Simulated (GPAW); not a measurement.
# LiBr: what the settings do to the optical spectrum

How far do the settings move the optical read-outs of LiBr?

Program: GPAW 26.7.0. Level of theory: DFT, PBE, plane-wave PAW (GPAW data sets), scalar-relativistic, RPA, optical limit. Results are calculated unless marked as measured.

**1. The starting structure**

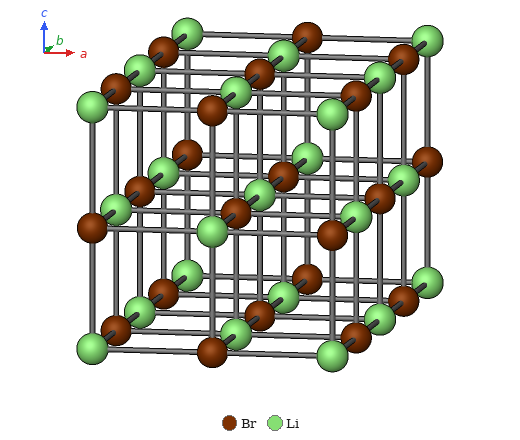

The cell as given, slightly off an axis (bromine brown, lithium green). 1×2×1 cells are drawn. This picture shows the conventional cell, with its axes. Some periodic images of atoms are drawn too.

Coordinates:

```
Br Li
1.0
     0.00000    2.75065    2.75065
     2.75065    0.00000    2.75065
     2.75065    2.75065    0.00000
Br Li
1 1
Direct
  0.50000 0.50000 0.50000
  0.00000 0.00000 0.00000
```

**2. Ground state**

The self-consistent density comes first; it also tells whether there is a gap, which decides the occupations and the need for a Drude term.

This step: DFT, PBE, plane-wave PAW (GPAW data sets), scalar-relativistic, ground state (GPAW 26.7.0).

File gs.py:

```python
from ase import Atoms
from ase.dft.bandgap import bandgap
from gpaw import GPAW, PW, FermiDirac

atoms = Atoms(['Br', 'Li'],
              cell=[[0.000000000000, 2.750650000000, 2.750650000000],
                    [2.750650000000, 0.000000000000, 2.750650000000],
                    [2.750650000000, 2.750650000000, 0.000000000000]],
              scaled_positions=[[0.500000000000, 0.500000000000, 0.500000000000],
                                [0.000000000000, 0.000000000000, 0.000000000000]],
              pbc=[True, True, True])
atoms.calc = GPAW(mode=PW(500), xc='PBE', kpts={'size': (7, 7, 7), 'gamma': True},
                  occupations=FermiDirac(0.05), maxiter=150, txt='gs.txt')
print('energy (eV)', atoms.get_potential_energy())
print('Fermi level (eV)', atoms.calc.get_fermi_level())
print('valence electrons', atoms.calc.get_number_of_electrons())
print('gap (eV)', bandgap(atoms.calc, output=None)[0])
print('direct gap (eV)', bandgap(atoms.calc, direct=True, output=None)[0])
atoms.calc.write('gs.gpw')
```

Launch:

```sh
> OMP_NUM_THREADS=1 python gs.py
```

Numbers of over 12 decimals in the logs are rounded to 6 here.

The program printed:

```text
__  _  _
 | _ |_)|_||  |
 |__||  | ||/\| - 26.7.0

Versions:
  Python: 3.12.14
  ASE:    3.29.0
  Numpy:  2.5.5
  Scipy:  1.18.1
  Libxc:  7.0.0

Input parameters:
  mode=PW(ecut=500.0),
  kpts=MonkhorstPack(size=(7, 7, 7), gamma=True),
  maxiter=150,
  occupations=Occupations(name='fermi-dirac', width=0.05, fixmagmom=False),
  xc=XC(name='PBE')

Diagonalizing LCAO Hamiltonian
Converting LCAO to pw mode

[...]
|          1 |         0.844 |     2.000 |
|          2 |         0.844 |     2.000 |
[...]
|          6 |        13.126 |     0.000 |
|          7 |        13.126 |     0.000 |

Gap: 4.936 eV
Transition (v -> c):
  (s=0, k=0, n=3, [0.00, 0.00, 0.00]) -> (s=0, k=0, n=4, [0.00, 0.00, 0.00])
No difference between direct/indirect transitions

--- standard output ---
energy (eV) -6.608562
Fermi level (eV) 3.111678
valence electrons 8.0
gap (eV) 4.936329
direct gap (eV) 4.936329
[key lines of the parts left out:]
Converged in 7 steps
Free energy:      -6.608562
dipole moment: (-3.170406, -3.170406, -3.170406)  # |e|*Ang
```

Wall time 5 s (1 thread of Arm Neoverse V1, shared host); peak memory 0.13 GiB.

Numbers from this step:

```
energy                 : -6.609 eV
Fermi energy           : 3.112 eV
gap on the k-mesh      : 4.936 eV
direct gap on the mesh : 4.936 eV
electrons              : 8
```

There is a gap, 4.94 eV on this mesh (points off the mesh can give less), so no carriers' term is needed.

**3. Bands for the response**

The response needs many more empty bands than the density does.

This step: DFT, PBE, plane-wave PAW (GPAW data sets), scalar-relativistic, bands at fixed density (GPAW 26.7.0).

File nscf.py:

```python
from ase.dft.bandgap import bandgap
from gpaw import GPAW, FermiDirac

calc = GPAW('gs.gpw').fixed_density(kpts={'size': (11, 11, 11), 'gamma': True}, nbands=42, convergence={'bands': 36},
                                    occupations=FermiDirac(0.001), txt='nscf.txt')
print('gap (eV)', bandgap(calc, output=None)[0])
print('direct gap (eV)', bandgap(calc, direct=True, output=None)[0])
print('top band over the Fermi level (eV)', min(calc.get_eigenvalues(kpt=k)[35] for k in range(len(calc.get_ibz_k_points()))) - calc.get_fermi_level())
calc.write('full.gpw', mode='all')
```

Launch:

```sh
> OMP_NUM_THREADS=1 python nscf.py
```

The program printed:

```text
Diagonalizing LCAO Hamiltonian
Converting LCAO to pw mode
convergence criteria:
- Maximum integral of absolute [eigenst]ate change: 4e-08 eV^2 / valence electron
maximum number of iterations: 150

SCF iterations
|iter     |      energy | eigst |  dens |
|iter:   1||             | +3.99 |       |
|iter:   2||             | +2.61 |       |
|iter:   3||             | +1.55 |       |
[...]
|iter:  14||             | -6.82 |       |
|iter:  15||             | -7.28 |       |
|iter:  16||             | -7.76c|       |
SCF steps: 16
  __  _  _
 | _ |_)|_||  |
 |__||  | ||/\| - 26.7.0

Versions:
  Python: 3.12.14
  ASE:    3.29.0
  Numpy:  2.5.5
  Scipy:  1.18.1
  Libxc:  7.0.0

Input parameters:
  mode=PW(ecut=500.0),
  convergence={'bands': 36},
  gpts=array([21, 21, 21]),
  kpts=MonkhorstPack(size=(11, 11, 11), gamma=True),
  maxiter=150,
  nbands=42,
  occupations=Occupations(name='fermi-dirac', width=0.001, fixmagmom=False),
  parallel={},
  xc=XC(name='PBE')

--- standard output ---
gap (eV) 4.930098
direct gap (eV) 4.936329
top band over the Fermi level (eV) 41.180360
```

Wall time 82 s (1 thread); peak memory 0.18 GiB.

This step gave:

- gap on the k-mesh: 4.930 eV

**4. Dielectric function, RPA**

Local fields let the induced charge screen the field inside the cell, which as a rule lowers ε, most along directions where the density is uneven.

This step: DFT, PBE, plane-wave PAW (GPAW data sets), scalar-relativistic, RPA, optical limit (GPAW 26.7.0).

File df.py:

```python
from gpaw.response.df import DielectricFunction

df = DielectricFunction('full.gpw', frequencies={'type': 'nonlinear', 'domega0': 0.03, 'omega2': 8},
                        ecut=50,
                        eta=0.15,
                        nbands=36,
                        txt='df.txt')
for direction in ['x']:
    df.get_dielectric_function(xc='RPA', direction=direction, filename=f'df_{direction}.csv')
```

Launch:

```sh
> OMP_NUM_THREADS=1 python df.py
```

The program printed:

```text
Using integrator: PointIntegrator
NonLinearFrequencyDescriptor(from 0.000 to 62.066 eV, 492 points)
Nonperiodic BCs:  [False False False]
Using integrator: PointIntegrator
NonLinearFrequencyDescriptor(from 0.000 to 62.066 eV, 492 points)
Nonperiodic BCs:  [False False False]

Calculating chi0 body with:
    Ground state adapter containing:
    Number of spins: 1
    Number of kpoints: 1331
    Number of irreducible kpoints: 56
    Number of completely occupied states: 4
    Number of partially occupied states: 4

    Linear response parametrization:
    q_c: [0.0, 0.0, 0.0]
[...]
Calculating chi0 optical extensions with:
    Ground state adapter containing:
    Number of spins: 1
    Number of kpoints: 1331
    Number of irreducible kpoints: 56
    Number of completely occupied states: 4
    Number of partially occupied states: 4

    Linear response parametrization:
    Number of frequency points: 492
    Planewave cutoff: 50.0
    Number of bands: 36
    Number of planewaves: 27
    Broadening (eta): 0.15
Integrating chi0 head and wings.

Symmetries of q_c:
    Direct symmetries (Uq -> q): 48
    Indirect symmetries (TUq -> q): 0
In total 48 allowed symmetries.

56 groups of equivalent kpoints. 95.792637% reduction.

Integral kind: spectral function wings
```

It took 7.5 s on 1 thread; peak memory 0.19 GiB.

Numbers from this step:

| Quantity | Value |
| --- | --- |
| electronic dielectric constant ε∞, mean over x, y and z (by symmetry where fewer were run) | 3.138 |
| main peak of Im epsilon, first axis | 7.778 eV |

The Im ε, E ∥ x has structure finer than the step of the table below, so its rows give means over 1 eV, whole bins alone (the curve runs from 0 to 14.0 eV). Peaks (eV: height): 7.0: 4.63, 7.8: 5.89, 8.9: 4.13.

Values under the direct gap are tails of Lorentzian lines. Im ε, E ∥ x against photon energy; means over each step:

```csv
photon energy (eV),"Im ε, E ∥ x"
1,0.00966
2,0.0218
3,0.0415
4,0.0874
5,0.447
6,2.46
7,3.92
8,4.06
9,3.68
10,3.42
11,3.12
12,2.39
13,1.21
```

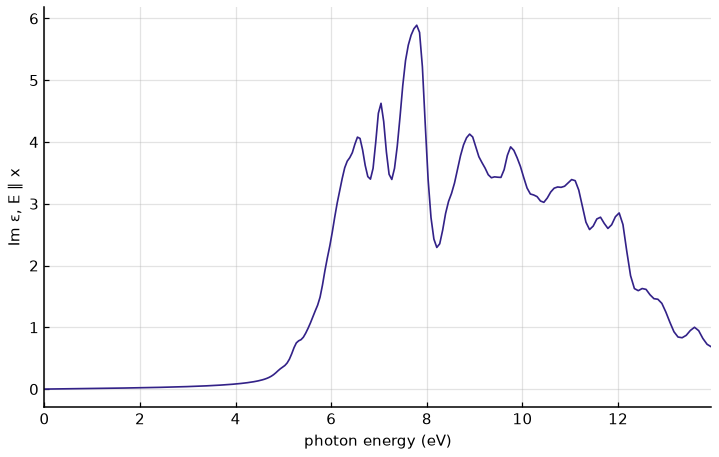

Im ε, E ∥ x against photon energy.

**5. Scissors of 0.4 eV**

A scissors shift moves all empty bands up rigidly, as a cheap stand-in for the quasiparticle correction.

Edit df.py of step 4 so:

```diff
@@ -6,2 +6,3 @@
                         nbands=36,
+                        eshift=0.4,
                         txt='df.txt')
```

Launch:

```sh
> OMP_NUM_THREADS=1 python df.py
```

The program printed:

```text
Using integrator: PointIntegrator
NonLinearFrequencyDescriptor(from 0.000 to 62.066 eV, 492 points)
Nonperiodic BCs:  [False False False]
Using integrator: PointIntegrator
NonLinearFrequencyDescriptor(from 0.000 to 62.066 eV, 492 points)
Nonperiodic BCs:  [False False False]

Calculating chi0 body with:
    Ground state adapter containing:
    Number of spins: 1
    Number of kpoints: 1331
    Number of irreducible kpoints: 56
    Number of completely occupied states: 4
    Number of partially occupied states: 4

    Linear response parametrization:
    q_c: [0.0, 0.0, 0.0]
[...]
Calculating chi0 optical extensions with:
    Ground state adapter containing:
    Number of spins: 1
    Number of kpoints: 1331
    Number of irreducible kpoints: 56
    Number of completely occupied states: 4
    Number of partially occupied states: 4

    Linear response parametrization:
    Number of frequency points: 492
    Planewave cutoff: 50.0
    Number of bands: 36
    Number of planewaves: 27
    Broadening (eta): 0.15
Integrating chi0 head and wings.

Symmetries of q_c:
    Direct symmetries (Uq -> q): 48
    Indirect symmetries (TUq -> q): 0
In total 48 allowed symmetries.

56 groups of equivalent kpoints. 95.792637% reduction.

Integral kind: spectral function wings
```

It took 9.2 s on 1 thread; peak memory 0.19 GiB.

Read-outs, printed or worked out from the files:

* electronic dielectric constant ε∞, mean over x, y and z (by symmetry where fewer were run): 3.050
* main peak of Im epsilon, first axis: 8.180 eV

The Im ε has structure finer than the step of the table below, so its rows give means over 0.5 eV, whole bins alone (the curve runs from 0 to 14.0 eV). Peaks (eV: height): base run 7.04: 4.63, 7.79: 5.89, 8.89: 4.13; scissors of 0.4 eV 7.44: 4.62, 8.21: 5.87, 9.28: 4.14.

The runs together. The Im ε by photon energy; means over each step:

```csv
photon energy (eV),base run,scissors of 0.4 eV
0.5,0.00466,0.00399
1.0,0.00959,0.00819
1.5,0.0151,0.0128
2.0,0.0216,0.0182
2.5,0.0299,0.0248
3.0,0.0409,0.0332
3.5,0.0570,0.0449
4.0,0.0839,0.0624
4.5,0.144,0.0928
5.0,0.399,0.172
5.5,1.01,0.504
6.0,2.47,1.18
6.5,3.81,2.86
7.0,3.91,3.78
7.5,4.77,3.93
8.0,3.99,5.23
8.5,3.13,3.33
9.0,3.89,3.43
9.5,3.53,3.79
10.0,3.50,3.62
10.5,3.14,3.36
11.0,3.29,3.18
11.5,2.71,3.20
12.0,2.59,2.69
12.5,1.62,2.43
13.0,1.21,1.57
13.5,0.906,1.10
```

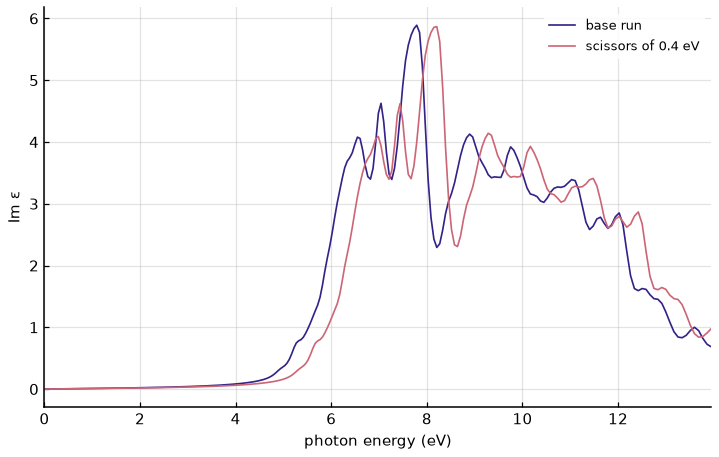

Im ε, plotted against photon energy.

ε∞ goes from 3.14 to 3.05 and the main peak goes from 7.78 to 8.18 eV, at about the same cost with the bands' step included (this step alone took 9.2 s, against 7.5 s).

**6. Scissors of 0.8 eV**

The gap is opened by hand; the transitions move up and the static response falls.

Edit df.py of step 5 so:

```diff
@@ -6,3 +6,3 @@
                         nbands=36,
-                        eshift=0.4,
+                        eshift=0.8,
                         txt='df.txt')
```

Launch:

```sh
> OMP_NUM_THREADS=1 python df.py
```

The program printed:

```text
Using integrator: PointIntegrator
NonLinearFrequencyDescriptor(from 0.000 to 62.066 eV, 492 points)
Nonperiodic BCs:  [False False False]
Using integrator: PointIntegrator
NonLinearFrequencyDescriptor(from 0.000 to 62.066 eV, 492 points)
Nonperiodic BCs:  [False False False]

Calculating chi0 body with:
    Ground state adapter containing:
    Number of spins: 1
    Number of kpoints: 1331
    Number of irreducible kpoints: 56
    Number of completely occupied states: 4
    Number of partially occupied states: 4

    Linear response parametrization:
    q_c: [0.0, 0.0, 0.0]
[...]
Calculating chi0 optical extensions with:
    Ground state adapter containing:
    Number of spins: 1
    Number of kpoints: 1331
    Number of irreducible kpoints: 56
    Number of completely occupied states: 4
    Number of partially occupied states: 4

    Linear response parametrization:
    Number of frequency points: 492
    Planewave cutoff: 50.0
    Number of bands: 36
    Number of planewaves: 27
    Broadening (eta): 0.15
Integrating chi0 head and wings.

Symmetries of q_c:
    Direct symmetries (Uq -> q): 48
    Indirect symmetries (TUq -> q): 0
In total 48 allowed symmetries.

56 groups of equivalent kpoints. 95.792637% reduction.

Integral kind: spectral function wings
```

Elapsed: 7.3 s, on 1 thread; peak memory 0.19 GiB.

This step gave:

```
electronic dielectric constant ε∞, mean over x, y and z (by symmetry where fewer were run) : 2.970
main peak of Im epsilon, first axis                                                        : 8.572 eV
```

The Im ε has structure finer than the step of the table below, so its rows give means over 1 eV, whole bins alone (the curve runs from 0 to 14.0 eV). Peaks (eV: height): base run 7.0: 4.63, 7.8: 5.89, 8.9: 4.13; scissors of 0.8 eV 7.8: 4.63, 8.6: 5.90, 9.7: 4.15.

The runs together. Im ε against photon energy; means over each step:

```csv
photon energy (eV),base run,scissors of 0.8 eV
1,0.00966,0.00710
2,0.0218,0.0156
3,0.0415,0.0278
4,0.0874,0.0497
5,0.447,0.109
6,2.46,0.646
7,3.92,3.03
8,4.06,4.23
9,3.68,3.67
10,3.42,3.72
11,3.12,3.37
12,2.39,3.05
13,1.21,2.19
```

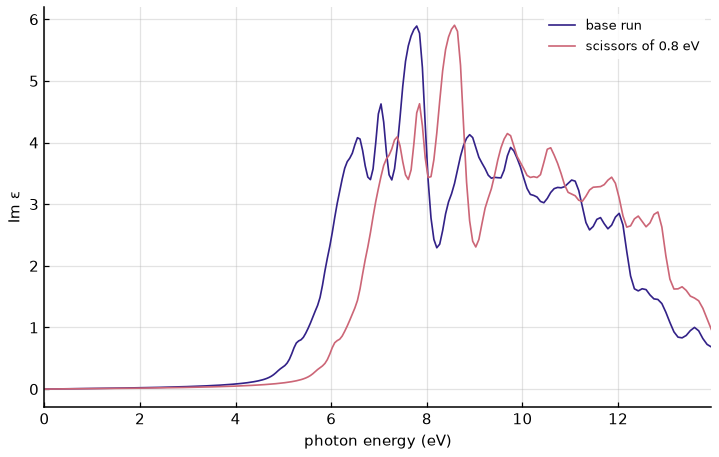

Im ε against photon energy.

ε∞ goes from 3.14 to 2.97 and the main peak goes from 7.78 to 8.57 eV, at about the same cost with the bands' step included (this step alone took 7.3 s, against 7.5 s).

**7. Scissors of 1.2 eV**

Edit df.py of step 6 so:

```diff
@@ -6,3 +6,3 @@
                         nbands=36,
-                        eshift=0.8,
+                        eshift=1.2,
                         txt='df.txt')
```

Launch:

```sh
> OMP_NUM_THREADS=1 python df.py
```

The program printed:

```text
Using integrator: PointIntegrator
NonLinearFrequencyDescriptor(from 0.000 to 62.066 eV, 492 points)
Nonperiodic BCs:  [False False False]
Using integrator: PointIntegrator
NonLinearFrequencyDescriptor(from 0.000 to 62.066 eV, 492 points)
Nonperiodic BCs:  [False False False]

Calculating chi0 body with:
    Ground state adapter containing:
    Number of spins: 1
    Number of kpoints: 1331
    Number of irreducible kpoints: 56
    Number of completely occupied states: 4
    Number of partially occupied states: 4

    Linear response parametrization:
    q_c: [0.0, 0.0, 0.0]
[...]
Calculating chi0 optical extensions with:
    Ground state adapter containing:
    Number of spins: 1
    Number of kpoints: 1331
    Number of irreducible kpoints: 56
    Number of completely occupied states: 4
    Number of partially occupied states: 4

    Linear response parametrization:
    Number of frequency points: 492
    Planewave cutoff: 50.0
    Number of bands: 36
    Number of planewaves: 27
    Broadening (eta): 0.15
Integrating chi0 head and wings.

Symmetries of q_c:
    Direct symmetries (Uq -> q): 48
    Indirect symmetries (TUq -> q): 0
In total 48 allowed symmetries.

56 groups of equivalent kpoints. 95.792637% reduction.

Integral kind: spectral function wings
```

Elapsed: 7.4 s, on 1 thread; peak memory 0.19 GiB.

This step gave:

| Quantity | Value |
| --- | --- |
| electronic dielectric constant ε∞, mean over x, y and z (by symmetry where fewer were run) | 2.897 |
| main peak of Im epsilon, first axis | 8.972 eV |

The Im ε has structure finer than the step of the table below, so its rows give means over 1 eV, whole bins alone (the curve runs from 0 to 14.0 eV). Peaks (eV: height): base run 7.0: 4.63, 7.8: 5.89, 8.9: 4.13; scissors of 1.2 eV 8.2: 4.54, 9.0: 5.88, 10.1: 4.14.

The runs together. The Im ε by photon energy; means over each step:

```csv
photon energy (eV),base run,scissors of 1.2 eV
1,0.00966,0.00617
2,0.0218,0.0134
3,0.0415,0.0234
4,0.0874,0.0400
5,0.447,0.0762
6,2.46,0.306
7,3.92,1.88
8,4.06,3.87
9,3.68,4.34
10,3.42,3.57
11,3.12,3.52
12,2.39,3.23
13,1.21,2.64
```

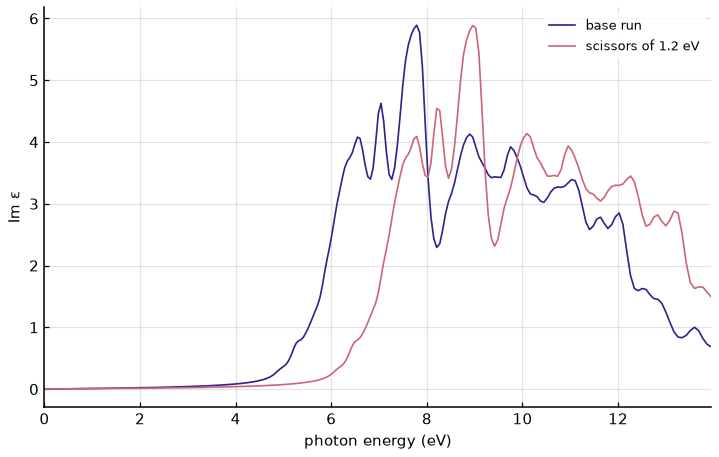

Im ε against photon energy.

ε∞ goes from 3.14 to 2.90 and the main peak goes from 7.78 to 8.97 eV, at about the same cost with the bands' step included (this step alone took 7.4 s, against 7.5 s).

**8. Scissors of 1.6 eV**

Edit df.py of step 7 so:

```diff
@@ -6,3 +6,3 @@
                         nbands=36,
-                        eshift=1.2,
+                        eshift=1.6,
                         txt='df.txt')
```

Launch:

```sh
> OMP_NUM_THREADS=1 python df.py
```

The program printed:

```text
Using integrator: PointIntegrator
NonLinearFrequencyDescriptor(from 0.000 to 62.066 eV, 492 points)
Nonperiodic BCs:  [False False False]
Using integrator: PointIntegrator
NonLinearFrequencyDescriptor(from 0.000 to 62.066 eV, 492 points)
Nonperiodic BCs:  [False False False]

Calculating chi0 body with:
    Ground state adapter containing:
    Number of spins: 1
    Number of kpoints: 1331
    Number of irreducible kpoints: 56
    Number of completely occupied states: 4
    Number of partially occupied states: 4

    Linear response parametrization:
    q_c: [0.0, 0.0, 0.0]
[...]
Calculating chi0 optical extensions with:
    Ground state adapter containing:
    Number of spins: 1
    Number of kpoints: 1331
    Number of irreducible kpoints: 56
    Number of completely occupied states: 4
    Number of partially occupied states: 4

    Linear response parametrization:
    Number of frequency points: 492
    Planewave cutoff: 50.0
    Number of bands: 36
    Number of planewaves: 27
    Broadening (eta): 0.15
Integrating chi0 head and wings.

Symmetries of q_c:
    Direct symmetries (Uq -> q): 48
    Indirect symmetries (TUq -> q): 0
In total 48 allowed symmetries.

56 groups of equivalent kpoints. 95.792637% reduction.

Integral kind: spectral function wings
```

It took 7.9 s on 1 thread; peak memory 0.19 GiB.

Numbers from this step:

* electronic dielectric constant ε∞, mean over x, y and z (by symmetry where fewer were run): 2.829
* main peak of Im epsilon, first axis: 9.373 eV

[end of part 1 of 2]

[Machine, clock and banner lines and Python warnings are left out of the logs.]

[Logs are printed without paths, hosts, clocks, repeated set-up lines and the standing remarks that a program may print on its own settings, such as how far it seeks lower states.]

[Hosts, paths, dates, database ids (printed as entryN), source tags and the programs' standing remarks are cut or masked in the printed files.]
